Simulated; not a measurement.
**LaTiO3 (Pnma): which magnetic order lies lowest**

Aim: compare the state of LaTiO3 (Pnma) with parallel moments with one other state at the same geometry.

Program: an electronic-structure code. Level of theory: DFT PBE+U (U_eff = 3 eV on Ti 3d), scalar-relativistic, plane waves, PAW. These are calculated values, not measurements.

### 1 Starting point

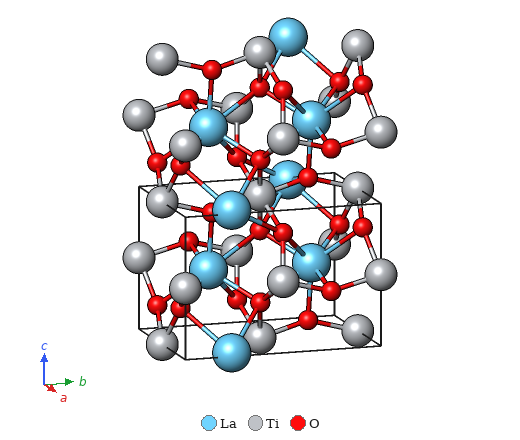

The starting structure, seen slightly off an axis (lanthanum blue, titanium light grey, oxygen red). 1×1×2 cells are drawn. Atoms on the faces are drawn again on the opposite ones.

Coordinates:

```xyz
20
Lattice="5.7795 0.0000 0.0000 0.0000 7.9486 0.0000 0.0000 0.0000 5.6418" Properties=species:S:1:pos:R:3 pbc="T T T"
La    5.4538    1.9872    0.0723
La    0.3257    5.9615    5.5695
La    3.2154    5.9615    2.8933
La    2.5640    1.9872    2.7486
Ti    0.0000    0.0000    2.8209
Ti    0.0000    3.9743    2.8209
Ti    2.8897    0.0000    0.0000
Ti    2.8897    3.9743    0.0000
O     4.0389    0.3664    1.6581
O     1.7406    4.3408    3.9837
O     4.6303    7.5822    4.4791
O     1.1492    3.6079    1.1628
O     1.7406    7.5822    3.9837
O     4.0389    3.6079    1.6581
O     1.1492    0.3664    1.1628
O     4.6303    4.3408    4.4791
O     3.0003    1.9872    5.1093
O     2.7792    5.9615    0.5326
O     5.6689    5.9615    2.2884
O     0.1105    1.9872    3.3535
```

An earlier run at PBE+U (U_eff = 3 eV on Ti 3d) left this cell at 12.959 Å³/atom and 0.00 GPa (4×2×4 mesh).

### 2 Coarse mesh, to find the state of the open shells

Contents of input.yaml:

```yaml
crystal:
  lattice:
    - [5.7794702023, 0.0, 0.0]
    - [0.0, 7.9486325089, 0.0]
    - [0.0, 0.0, 5.641847004]
  atoms:
    - { symbol: La, position: [0.9436448206, 0.25, 0.0128232738] }
    - { symbol: La, position: [0.0563551794, 0.75, 0.9871767262] }
    - { symbol: La, position: [0.5563551794, 0.75, 0.5128232738] }
    - { symbol: La, position: [0.4436448206, 0.25, 0.4871767262] }
    - { symbol: Ti, position: [0.0, 0.0, 0.5], spin: 1.0 }
    - { symbol: Ti, position: [0.0, 0.5, 0.5], spin: -1.0 }
    - { symbol: Ti, position: [0.5, 0.0, 0.0], spin: -1.0 }
    - { symbol: Ti, position: [0.5, 0.5, 0.0], spin: 1.0 }
    - { symbol: O, position: [0.6988372037, 0.046101296, 0.2939003509] }
    - { symbol: O, position: [0.3011627963, 0.546101296, 0.7060996491] }
    - { symbol: O, position: [0.8011627963, 0.953898704, 0.7939003509] }
    - { symbol: O, position: [0.1988372037, 0.453898704, 0.2060996491] }
    - { symbol: O, position: [0.3011627963, 0.953898704, 0.7060996491] }
    - { symbol: O, position: [0.6988372037, 0.453898704, 0.2939003509] }
    - { symbol: O, position: [0.1988372037, 0.046101296, 0.2060996491] }
    - { symbol: O, position: [0.8011627963, 0.546101296, 0.7939003509] }
    - { symbol: O, position: [0.5191260995, 0.25, 0.9056038968] }
    - { symbol: O, position: [0.4808739005, 0.75, 0.0943961032] }
    - { symbol: O, position: [0.9808739005, 0.75, 0.4056038968] }
    - { symbol: O, position: [0.0191260995, 0.25, 0.5943961032] }
basis:
  ecutwfc: 420
  ecutrho_ratio: 4
kpoints:
  mp_grid: { grid: [3, 2, 3] }
hamiltonian:
  xc: pbe
  hubbard: { sites: [{ species: Ti, l: d, u_eff: 3.0 }] }
scf:
  occupations: { method: gaussian, width: 0.05 }
output:
  forces: true
  stress: true
  eigenvalues: true
  populations: true
  hubbard: { sites: [{ species: La, l: f }, { species: Ti, l: d }] }
magnetization:
  spin_polarized: true
```

Launch:

```sh
dft run input.yaml --threads 8 --pin off --max-ram 22528MiB --backend cpu --events-out ev --progress --plain --runs-dir out
```

Standard output:

```text
Warning: RAYON_NUM_THREADS=8 ignored (pool sized by the plan → 8); use --threads N
La: projections on atomic orbitals take those of the free atom [Kr 4d10] 4f0 5s2 5p6 5d1 6s2, of charge +0.00 (hamiltonian.pseudopotentials.projection_atoms); the dataset's partial waves leave at most 1.9e-5 of an orbital's norm unspanned inside its sphere
Ti: projections on atomic orbitals take those of the free atom [Ne] 3s2 3p6 3d2 4s2, of charge +0.00 (hamiltonian.pseudopotentials.projection_atoms); the dataset's partial waves leave at most 4.1e-7 of an orbital's norm unspanned inside its sphere
O: projections on atomic orbitals take those of the free atom [He] 2s2 2p4, of charge +0.00 (hamiltonian.pseudopotentials.projection_atoms); the dataset's partial waves leave at most 1.9e-8 of an orbital's norm unspanned inside its sphere
Engine: dft, x86_64-unknown-linux-gnu
Pseudopotentials: kind: paw
Pseudopotential: La, paw, valence charge 11, recommended cutoff 420 eV (normal), La.paw
Pseudopotential: Ti, paw, valence charge 12, recommended cutoff 420 eV (normal), Ti.paw
Pseudopotential: O, paw, valence charge 6, recommended cutoff 420 eV (normal), O.paw
Functional definition: PBE
  parameter kappa = 0.804
  parameter beta = 0.06672455060314922
  exchange = pbe_x(kappa = kappa, mu = beta*pi^2/3)
  correlation = pbe_c(beta = beta)
Crystal: 20 atoms, lattice volume = 259.180 Å³
Basis set: ecut = 420 eV, 5067 PW (Γ), exchange–correlation on 80×108×80 points (8 copies of the dense FFT grid, shifted against one another)
Bands: 104, of which v1, the nominal top of the filled ones, is band 82 counted from 1 (81 counted from 0)
Symmetry: 4 space group operations
Space group: P21/c (ITA 14), of the structure as read, at distance tolerance 6.4e-5 Å
Magnetic group: BNS 62.447 (UNI 545), of the structure as read, at distance tolerance 6.4e-5 Å
k-points: 8 of 18
Non-local potential: La, projectors of the file, l = 0: 3, l = 1: 2, l = 2: 2, l = 3: 3
Non-local potential: Ti, projectors of the file, l = 0: 3, l = 1: 2, l = 2: 3, l = 3: 1
Non-local potential: O, projectors of the file, l = 0: 2, l = 1: 2, l = 2: 1
PAW form: soft (Blöchl's): semilocal exchange-correlation on the pseudo side does not see the compensation charge
PAW one-centre angular grid: La, 590 points (default); XC on 64 Gauss nodes
PAW one-centre angular grid: Ti, 590 points (default); XC on 64 Gauss nodes
PAW one-centre angular grid: O, 110 points (default); XC on 64 Gauss nodes
Initial density: superposition of atomic densities (chi_scale 0.1, normalization cell, long waves kept (reshape's long-wave potential 0.00 eV rms))
Starting moments: Σ|m| = 4 μB on 4 of 20 sites
Starting magnetic order: altermagnet, d-wave, planar spin-momentum locking; spin-degenerate planes through Γ normal to [0 0 1], [0 1 0] of the run's lattice
Initial wavefunctions: pseudopotential atomic-orbital guess
Functional: x = pbe(κ = 0.804, μ = 0.2195149727645171), c = pbe(β = 0.06672455060314922)
SCF iter   1: F=—  HF=-41832.868598 eV  |F-HF|=—  |Δ(HF+E_count)|=         —  Δρ=4.07e-2 (↑4.07e-2 ↓4.07e-2)  dr2=2.35e1  dr2_m=5.94e-1  M=0.000 μB ∫|m|=2.386 μB  β_m=0.30  ethr=3.10e-3  ⟨swp⟩=4.0  Hψ=6188  notcnv=0
preconditioner: auto → Resta (q_TF=auto, 2.528 Å⁻¹)  ε∞=7.0  [insulator: Δε(μ)=0.053 eV  Ē_g=10.498 eV  σ=0.050 eV  W_gap=0.55  n_scr=66 (ndim 8)  ℏωp=25.7 eV  f_vac=0.000  D(μ)=12.81/eV (n_scr^D=122)  ε∞_Penn≈7.0]
spin=Collinear: Resta preconditioning applied to the charge; magnetization (m = ρ↑ − ρ↓) channel mixes plain (no charge-response kernel on spin).
SCF iter   2: F=—  HF=-41831.487865 eV  |F-HF|=—  |Δ(HF+E_count)|=    1.38e0  Δρ=2.21e-2 (↑2.21e-2 ↓2.21e-2)  dr2=2.55e0  dr2_m=2.79e-1  M=-0.000 μB ∫|m|=3.502 μB  β_m=1.00  ethr=3.10e-3  ⟨swp⟩=6.0  Hψ=3511  notcnv=0  defer=194
SCF iter   3: F=—  HF=-41832.497507 eV  |F-HF|=—  |Δ(HF+E_count)|=    1.01e0  Δρ=1.67e-2 (↑1.67e-2 ↓1.67e-2)  dr2=1.68e0  dr2_m=7.84e-2  M=0.000 μB ∫|m|=3.748 μB  β_m=1.00  ethr=1.56e-3  ⟨swp⟩=4.7  Hψ=3355  notcnv=0  defer=196
SCF iter   4: F=—  HF=-41833.198738 eV  |F-HF|=—  |Δ(HF+E_count)|=   7.01e-1  Δρ=6.25e-3 (↑6.25e-3 ↓6.25e-3)  dr2=2.76e-1  dr2_m=5.45e-3  M=0.000 μB ∫|m|=3.697 μB  β_m=0.30  ethr=1.03e-3  ⟨swp⟩=4.3  Hψ=3835  notcnv=0  defer=282
SCF iter   5: F=—  HF=-41833.531920 eV  |F-HF|=—  |Δ(HF+E_count)|=   3.33e-1  Δρ=2.98e-3 (↑2.98e-3 ↓2.98e-3)  dr2=4.35e-2  dr2_m=6.86e-3  M=0.000 μB ∫|m|=3.812 μB  β_m=1.00  ethr=1.68e-4  ⟨swp⟩=3.0  Hψ=2750  notcnv=0  defer=288
SCF iter   6: F=—  HF=-41833.793492 eV  |F-HF|=—  |Δ(HF+E_count)|=   2.62e-1  Δρ=1.71e-3 (↑1.71e-3 ↓1.71e-3)  dr2=1.31e-2  dr2_m=2.19e-3  M=0.000 μB ∫|m|=3.863 μB  β_m=1.00  ethr=2.65e-5  ⟨swp⟩=3.0  Hψ=3272  notcnv=0  defer=288
SCF iter   7: F=—  HF=-41833.947152 eV  |F-HF|=—  |Δ(HF+E_count)|=   1.54e-1  Δρ=7.09e-4 (↑7.09e-4 ↓7.09e-4)  dr2=2.68e-3  dr2_m=5.05e-4  M=0.000 μB ∫|m|=3.881 μB  β_m=1.00  ethr=7.98e-6  ⟨swp⟩=3.0  Hψ=2891  notcnv=0  defer=288
SCF iter   8: F=—  HF=-41834.030208 eV  |F-HF|=—  |Δ(HF+E_count)|=   8.31e-2  Δρ=5.87e-4 (↑5.87e-4 ↓5.87e-4)  dr2=1.48e-3  dr2_m=2.58e-4  M=0.000 μB ∫|m|=3.889 μB  β_m=0.30  ethr=1.64e-6  ⟨swp⟩=3.0  Hψ=3264  notcnv=0  defer=288
Mixer restart at iter 8: flushing history
spin-set hold released at iteration 8 (site moments contracting): the magnetisation degrees of freedom join the quasi-Newton model from the next iteration; the mixer history was flushed
SCF iter   9: F=—  HF=-41834.077347 eV  |F-HF|=—  |Δ(HF+E_count)|=   4.71e-2  Δρ=6.94e-4 (↑6.94e-4 ↓6.94e-4)  dr2=1.70e-3  dr2_m=5.03e-4  M=0.000 μB ∫|m|=3.896 μB  β_m=0.65  ethr=9.04e-7  ⟨swp⟩=3.0  Hψ=2774  notcnv=0  defer=288
[... 29 lines left out ...]
SCF 1 converged in 31 iterations: F = -41834.167981 eV  dr2 = 6.53e-9
Symmetry: 2 space group operations
k-points: 10 of 18
Initial density: read from a saved state, or passed on in memory by an earlier SCF of this step, an earlier step, the calling program or the single point that the run made first
Starting moments: Σ|m| = 4 μB on 4 of 20 sites; this step starts from the density that it was given
Initial wavefunctions: those read from a saved state, or passed on in memory by an earlier step or the calling program
iter 1 solved again at ethr=3.97e-12 eV; its pass at ethr=6.10e-7 eV (dr2=6.50e-9 eV) is discarded
SCF iter   1: F=—  HF=-41834.167981 eV  |F-HF|=—  |Δ(HF+E_count)|=         —  Δρ=1.39e-6 (↑1.34e-6 ↓1.39e-6)  dr2=6.52e-9  dr2_m=2.02e-9  M=0.000 μB ∫|m|=3.947 μB  ethr=3.97e-12  ⟨swp⟩=1.0  Hψ=11107  notcnv=0
preconditioner: auto → Resta (q_TF=auto, 2.528 Å⁻¹)  ε∞=5.9  [insulator: Δε(μ)=1.820 eV  Ē_g=11.551 eV  σ=0.050 eV  W_gap=1.00  n_scr=66 (ndim 8)  ℏωp=25.7 eV  f_vac=0.000  D(μ)=0.00/eV (n_scr^D=0)  ε∞_Penn≈5.9]
spin=Collinear: Resta preconditioning applied to the charge; magnetization (m = ρ↑ − ρ↓) channel mixes plain (no charge-response kernel on spin).
SCF iter   2: F=—  HF=-41834.170139 eV  |F-HF|=—  |Δ(HF+E_count)|=   2.16e-3  Δρ=2.03e-3 (↑2.03e-3 ↓2.03e-3)  dr2=6.65e-2  dr2_m=2.63e-4  M=0.000 μB ∫|m|=3.950 μB  ethr=6.10e-7  ⟨swp⟩=1.5  Hψ=10910  notcnv=0
SCF iter   3: F=—  HF=-41834.164229 eV  |F-HF|=—  |Δ(HF+E_count)|=   5.91e-3  Δρ=3.69e-4 (↑3.69e-4 ↓3.69e-4)  dr2=1.62e-3  dr2_m=8.80e-5  M=0.000 μB ∫|m|=3.947 μB  ethr=6.10e-7  ⟨swp⟩=2.0  Hψ=7166  notcnv=0
SCF iter   4: F=—  HF=-41834.167974 eV  |F-HF|=—  |Δ(HF+E_count)|=   3.74e-3  Δρ=3.68e-5 (↑3.68e-5 ↓3.68e-5)  dr2=1.75e-5  dr2_m=1.00e-6  M=0.000 μB ∫|m|=3.947 μB  ethr=6.10e-7  ⟨swp⟩=1.0  Hψ=4538  notcnv=0
an SCF along what the orbitals of the run's state read of its open shells (or to have them read: on a GPU, or by another smearing), with 2 of the crystal's symmetry operations given up (10 k-points in place of 8), reached no lower state that the run goes on to. This is no proof of a minimum
iter 1 solved again at ethr=3.97e-12 eV; its pass at ethr=6.10e-7 eV (dr2=6.50e-9 eV) is discarded
SCF iter   1: F=—  HF=-41834.167981 eV  |F-HF|=—  |Δ(HF+E_count)|=         —  Δρ=1.39e-6 (↑1.34e-6 ↓1.39e-6)  dr2=6.52e-9  dr2_m=2.02e-9  M=0.000 μB ∫|m|=3.947 μB  ethr=3.97e-12  ⟨swp⟩=1.0  Hψ=11107  notcnv=0
spin=Collinear: Resta preconditioning applied to the charge; magnetization (m = ρ↑ − ρ↓) channel mixes plain (no charge-response kernel on spin).
SCF iter   2: F=—  HF=-41834.172194 eV  |F-HF|=—  |Δ(HF+E_count)|=   4.21e-3  Δρ=2.33e-3 (↑2.33e-3 ↓2.33e-3)  dr2=7.42e-2  dr2_m=4.29e-4  M=0.000 μB ∫|m|=3.946 μB  ethr=6.10e-7  ⟨swp⟩=1.2  Hψ=11069  notcnv=0
SCF iter   3: F=—  HF=-41834.163507 eV  |F-HF|=—  |Δ(HF+E_count)|=   8.69e-3  Δρ=5.74e-4 (↑5.74e-4 ↓5.74e-4)  dr2=4.04e-3  dr2_m=7.98e-5  M=0.000 μB ∫|m|=3.946 μB  ethr=6.10e-7  ⟨swp⟩=1.7  Hψ=7810  notcnv=0
SCF iter   4: F=—  HF=-41834.167949 eV  |F-HF|=—  |Δ(HF+E_count)|=   4.44e-3  Δρ=5.54e-5 (↑5.54e-5 ↓5.54e-5)  dr2=2.68e-5  dr2_m=1.72e-6  M=0.000 μB ∫|m|=3.947 μB  ethr=6.10e-7  ⟨swp⟩=1.0  Hψ=4668  notcnv=0
an SCF along what the orbitals of the run's state read of its open shells (or to have them read: on a GPU, or by another smearing), with 2 of the crystal's symmetry operations given up (10 k-points in place of 8), reached no lower state that the run goes on to. This is no proof of a minimum
SCF converged after 31 iterations
Magnetization: 0.0000 μB (82.0000 up, 82.0000 down)
Absolute magnetization: 3.9197 μB (∫|ρ↑−ρ↓|, with the PAW one-centre terms)
Spin contamination: 1.9913 ħ² per cell (⟨S²⟩ above its minimum at these occupations)
Per-site moments (μB) at R_I (Å): [(1.37634672219777e-7, 0.9902767844778589), (1.37634672066739e-7, 0.9902767844778589), (1.3763467221055993e-7, 0.9902767844778589), (1.3763467215465633e-7, 0.9902767844778587), (0.657759114903238, 0.8458071915261149), (-0.6577601397548541, 0.8458071915261149), (-0.6577601397548541, 0.8458071915261149), (0.6577591149032379, 0.8458071915261149), (0.0038989607501676176, 0.8458071915261149), (-0.0038986908173599677, 0.8458071915261149), (-0.0038986908173598753, 0.845807191526115), (0.0038989607501675795, 0.8458071915261149), (0.0038989607501675495, 0.8458071915261149), (-0.003898690817359908, 0.8458071915261149), (-0.003898690817359828, 0.8458071915261149), (0.00389896075016763, 0.845807191526115), (-1.768748243835653e-7, 0.8498546506704906), (-1.7687482445571413e-7, 0.8498546506704904), (-1.7687482428057267e-7, 0.8498546506704904), (-1.7687482435308367e-7, 0.8498546506704904)]
Free energy (F): -41834.167981 eV
Harris-Foulkes:  -41834.167981 eV  (|F-HF|=6.45e-9)
Internal energy: -41834.167981 eV  (E = F + TS)
E sigma→0 (E₀):  -41834.167981 eV
Fermi energy:    13.447793 eV
--- Per-component energies (eV) ---
  E_band       = -557.955289
  E_kinetic    = 3964.056207
  E_local      = -8353.091450  (includes V_loc(G=0)·N_el)
  E_nonlocal   = 987.599881
  E_hartree    = 3213.374233
  E_xc         = -1843.106910
  E_vxc        = -2221.551697  (∫ρ·V_xc dr)
  E_hubbard    = 7.134294  (on-site DFT+U / exact-exchange correction)
  E_vhub       = 0.413099  (the Hubbard potential's part of the band-sum identity)
  E_paw        = -27751.872606  (= ΣΔE_a)
  E_vpaw       = -1362.159718  (= ΣTr[D̂ρ^β])
  E_aug_tail   = 0.029818  (compensation charges beyond the density's cutoff)
  E_ewald      = -12058.291448
  E_smearing   = -0.000000  (= −TS)
  E_closure    = -0.000000  (closes the sum)
  Σ components = -41834.167981   (vs F -41834.167981, Δ=0.00e0)
--- Forces (eV/Å), atoms counted from 1 ---
  atom   1  La    -0.04904804    -0.00000145    -0.01708550
  atom   2  La     0.04904804     0.00000145     0.01708550
  atom   3  La     0.04904804    -0.00000145    -0.01708550
  atom   4  La    -0.04904804     0.00000145     0.01708550
  atom   5  Ti     0.00000000     0.00000000     0.00000000
  atom   6  Ti    -0.00000000    -0.00000000     0.00000000
  atom   7  Ti     0.00000000     0.00000000     0.00000000
  atom   8  Ti    -0.00000000    -0.00000000     0.00000000
  atom   9  O      0.00686417     0.01566004    -0.00082738
  atom  10  O     -0.00687727     0.01566243     0.00081343
  atom  11  O     -0.00687727    -0.01566243    -0.00081343
  atom  12  O      0.00686417    -0.01566004     0.00082738
  atom  13  O     -0.00686417    -0.01566004     0.00082738
  atom  14  O      0.00687727    -0.01566243    -0.00081343
  atom  15  O      0.00687727     0.01566243     0.00081343
  atom  16  O     -0.00686417     0.01566004    -0.00082738
  atom  17  O     -0.02540372     0.00000753     0.04823846
  atom  18  O      0.02540372    -0.00000753    -0.04823846
  atom  19  O      0.02540372     0.00000753     0.04823846
  atom  20  O     -0.02540372    -0.00000753    -0.04823846
  max |Σ_I F_I| component: 1.04e-17 eV/Å
--- Stress (GPa, compression-positive) ---
       -0.386181      -0.000000       0.000000
       -0.000000      -0.032618      -0.000011
        0.000000      -0.000011       0.324323
  P = ⅓ Tr σ = -0.0315 GPa (-0.315 kbar)
--- Band table (eV; the first three rows and the last of 16) ---
  k-point 0 ↑: bands = ["-45.2648", "-45.2643", "-44.4787", "-44.4782", "-21.7249", "-21.7237", "-21.5089", "-21.5029", "-21.4767", "-21.4632", "-21.4004", "-21.3974", "-20.5562", "-20.5512", "-20.2558", "-20.2508", "-19.4134", "-19.3415", "-19.3112", "-19.2747", "-6.7318", "-6.3224", "-6.2473", "-6.1778", "-6.1455", "-6.0167", "-5.6198", "-5.6042", "-5.5934", "-5.5140", "-5.2835", "-5.2726", "-3.1673", "-3.1558", "-3.1443", "-3.0952", "-2.9681", "-2.8517", "-2.7830", "-2.5174", "-2.5047", "-2.1925", "-2.0031", "-1.9160", "6.6052", "6.7909", "6.8447", "6.9568", "7.5063", "7.6208", "7.7809", "7.8597", "7.8746", "7.9469", "8.0728", "8.1101", "8.2233", "8.3406", "8.3854", "8.3920", "8.5566", "8.5814", "8.6559", "8.7138", "8.8758", "8.9304", "9.0578", "9.0589", "9.4180", "9.4335", "9.4786", "9.5358", "9.5507", "9.7659", "9.8439", "9.9829", "10.0933", "10.2119", "10.3238", "10.3461", "12.2110", "12.3498", "14.3570", "14.4551", "14.5957", "14.6850", "15.1147", "15.1770", "15.2158", "15.2580", "15.3196", "15.3612", "15.3655", "15.3799", "15.4486", "15.4600", "15.4782", "15.4931", "15.5057", "15.5074", "15.5459", "15.5545", "15.5664", "15.6075"]
[... 3 lines left out ...]
Occupation matrices written to <dir>
--- Löwdin populations: 20 sites ---
  site symbol       q [e]    m [muB]
     0     La     10.1479     0.0000
     1     La     10.1479     0.0000
     2     La     10.1479     0.0000
     3     La     10.1479     0.0000
     4     Ti     10.6565     0.8945
     5     Ti     10.6565    -0.8945
     6     Ti     10.6565    -0.8945
     7     Ti     10.6565     0.8945
     8      O      6.6938     0.0046
     9      O      6.6938    -0.0046
    10      O      6.6938    -0.0046
    11      O      6.6938     0.0046
    12      O      6.6938     0.0046
    13      O      6.6938    -0.0046
    14      O      6.6938    -0.0046
    15      O      6.6938     0.0046
    16      O      6.6795    -0.0000
    17      O      6.6795    -0.0000
    18      O      6.6795    -0.0000
    19      O      6.6795    -0.0000
  spilling = 0.003136 (of n_electrons = 164.000000)
--- Occupation matrices: 8 shells (run DFT+U table (all-electron-ortho-atomic); ε = 9.39e-3) ---
  La0 f_4F: site group Cs (m)
  La0 f_4F up     Tr n = 0.1373  λ = 0.010 0.014 0.015 0.019 0.022 0.028 0.030  [7× z3 0.14 A'(0.57)]
  La0 f_4F dn     Tr n = 0.1373  λ = 0.010 0.014 0.015 0.019 0.022 0.028 0.030  [7× z3 0.14 A'(0.57)]
  La1 f_4F: site group Cs (m)
  La1 f_4F up     Tr n = 0.1373  λ = 0.010 0.014 0.015 0.019 0.022 0.028 0.030  [7× z3 0.14 A'(0.57)]
  La1 f_4F dn     Tr n = 0.1373  λ = 0.010 0.014 0.015 0.019 0.022 0.028 0.030  [7× z3 0.14 A'(0.57)]
  La2 f_4F: site group Cs (m)
  La2 f_4F up     Tr n = 0.1373  λ = 0.010 0.014 0.015 0.019 0.022 0.028 0.030  [7× z3 0.14 A'(0.57)]
  La2 f_4F dn     Tr n = 0.1373  λ = 0.010 0.014 0.015 0.019 0.022 0.028 0.030  [7× z3 0.14 A'(0.57)]
  La3 f_4F: site group Cs (m)
  La3 f_4F up     Tr n = 0.1373  λ = 0.010 0.014 0.015 0.019 0.022 0.028 0.030  [7× z3 0.14 A'(0.57)]
  La3 f_4F dn     Tr n = 0.1373  λ = 0.010 0.014 0.015 0.019 0.022 0.028 0.030  [7× z3 0.14 A'(0.57)]
  Ti4 d_3D: site group Ci (-1)
  Ti4 d_3D up     Tr n = 1.5992  λ = 0.099 0.114 0.210 0.238 0.938  [z2 0.45 (T2g 0.99) Ag(1.00) | yz 0.65 (T2g 0.99) Ag(1.00) | xz 0.52 (Eg 0.99) Ag(1.00) | xz 0.33 (Eg 1.00) Ag(1.00) | xy 0.48 (T2g 1.00) Ag(1.00)]
  Ti4 d_3D dn     Tr n = 0.7100  λ = 0.081 0.097 0.113 0.199 0.220  [xy 0.38 (T2g 1.00) Ag(1.00) | z2 0.41 (T2g 0.99) Ag(1.00) | yz 0.49 (T2g 0.99) Ag(1.00) | xz 0.57 (Eg 0.99) Ag(1.00) | x2-y2 0.31 (Eg 1.00) Ag(1.00)]
  Ti5 d_3D: site group Ci (-1)
  Ti5 d_3D up     Tr n = 0.7100  λ = 0.081 0.097 0.113 0.199 0.220  [xy 0.38 (T2g 1.00) Ag(1.00) | z2 0.41 (T2g 0.99) Ag(1.00) | yz 0.49 (T2g 0.99) Ag(1.00) | xz 0.57 (Eg 0.99) Ag(1.00) | x2-y2 0.31 (Eg 1.00) Ag(1.00)]
  Ti5 d_3D dn     Tr n = 1.5992  λ = 0.099 0.114 0.210 0.238 0.938  [z2 0.45 (T2g 0.99) Ag(1.00) | yz 0.65 (T2g 0.99) Ag(1.00) | xz 0.52 (Eg 0.99) Ag(1.00) | xz 0.33 (Eg 1.00) Ag(1.00) | xy 0.48 (T2g 1.00) Ag(1.00)]
  Ti6 d_3D: site group Ci (-1)
  Ti6 d_3D up     Tr n = 0.7100  λ = 0.081 0.097 0.113 0.199 0.220  [xy 0.38 (T2g 1.00) Ag(1.00) | z2 0.41 (T2g 0.99) Ag(1.00) | yz 0.49 (T2g 0.99) Ag(1.00) | xz 0.57 (Eg 0.99) Ag(1.00) | x2-y2 0.31 (Eg 1.00) Ag(1.00)]
  Ti6 d_3D dn     Tr n = 1.5992  λ = 0.099 0.114 0.210 0.238 0.938  [z2 0.45 (T2g 0.99) Ag(1.00) | yz 0.65 (T2g 0.99) Ag(1.00) | xz 0.52 (Eg 0.99) Ag(1.00) | xz 0.33 (Eg 1.00) Ag(1.00) | xy 0.48 (T2g 1.00) Ag(1.00)]
  Ti7 d_3D: site group Ci (-1)
  Ti7 d_3D up     Tr n = 1.5992  λ = 0.099 0.114 0.210 0.238 0.938  [z2 0.45 (T2g 0.99) Ag(1.00) | yz 0.65 (T2g 0.99) Ag(1.00) | xz 0.52 (Eg 0.99) Ag(1.00) | xz 0.33 (Eg 1.00) Ag(1.00) | xy 0.48 (T2g 1.00) Ag(1.00)]
  Ti7 d_3D dn     Tr n = 0.7100  λ = 0.081 0.097 0.113 0.199 0.220  [xy 0.38 (T2g 1.00) Ag(1.00) | z2 0.41 (T2g 0.99) Ag(1.00) | yz 0.49 (T2g 0.99) Ag(1.00) | xz 0.57 (Eg 0.99) Ag(1.00) | x2-y2 0.31 (Eg 1.00) Ag(1.00)]
  Tr n, λ and their labels are of the run-group-symmetrised matrices; stabiliser: 8 of 16 elements of G0×{1,Θ} (closed), max defect 1.7e-5 at τ = 2.0e-3
```

Run time: 1.9 min. Hardware: 8 threads of AMD EPYC 7R43 (Zen 3), shared host; peak memory 2.8 GiB.

Read off: volume 12.959 Å³/atom, pressure -0.03 GPa, mesh gap 1.82 eV, moments in the atoms' spheres Ti 0.66, -0.66 μB.

(Continued in part 2 of 3.)
